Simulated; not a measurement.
# Al interstitial in Al₂O₃: how the atoms around it move

An Al interstitial in Al₂O₃, a crystal with space group R3̄c: neutral, in a supercell of 81 atoms whose total spin moment was set to 1 μB. The atoms were relaxed with PBEsol.

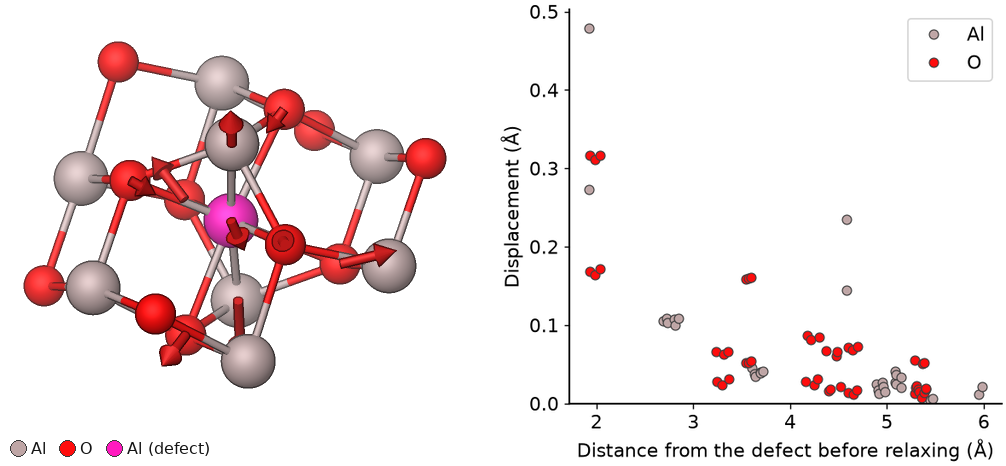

Left: the surroundings of the defect before relaxing, with arrows 3 times as long as the displacements. Right: how far each other atom moves.

The nearest neighbours of the Al atom are two Al and six O. Some of them move toward it and others away: Al from 1.93 Å to 2.19–2.42 Å; O from 1.93–2.04 Å to 1.95–2.13 Å. Al itself leaves the site's centre by 0.23 Å. The largest displacement of another atom is 0.48 Å; beyond 4.8 Å, half the shortest distance between a defect and its periodic image, no atom moves by more than 0.06 Å.

The run (relaxation of atoms, PBEsol, spin-polarised, Al11O16, 81 atoms, k-mesh 1×1×1, cutoff 420 eV) took 99 s on 4 threads of Arm Neoverse V2, shared host.
